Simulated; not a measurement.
# Magnetic order in a calculation of Ta₃FeS₆

Ta₃FeS₆ in the hexagonal space group P6₃22. Collinear spins, PBEsol+U. Arrows show the moments; their direction in space is only a way to draw them. Other atoms are drawn small. Thin lines mark a cell that repeats in the calculation.

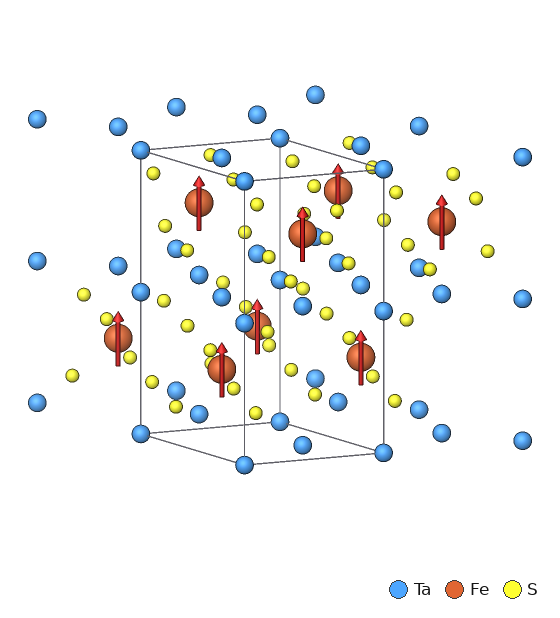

The Fe atoms carry 3.16 μB each, as the program attributes them to the atoms. All Fe moments point the same way: the order is ferromagnetic. Whether this order is the lowest in energy takes runs of other orders to tell.

The run (SCF, PBEsol+U, spin-polarised, Ta3FeS6, 20 atoms, k-mesh 6×6×2, cutoff 420 eV) took 4.9 s on 1 × NVIDIA GB200 (shared by up to 2 runs) with 32 threads of Arm Neoverse V2, shared host.
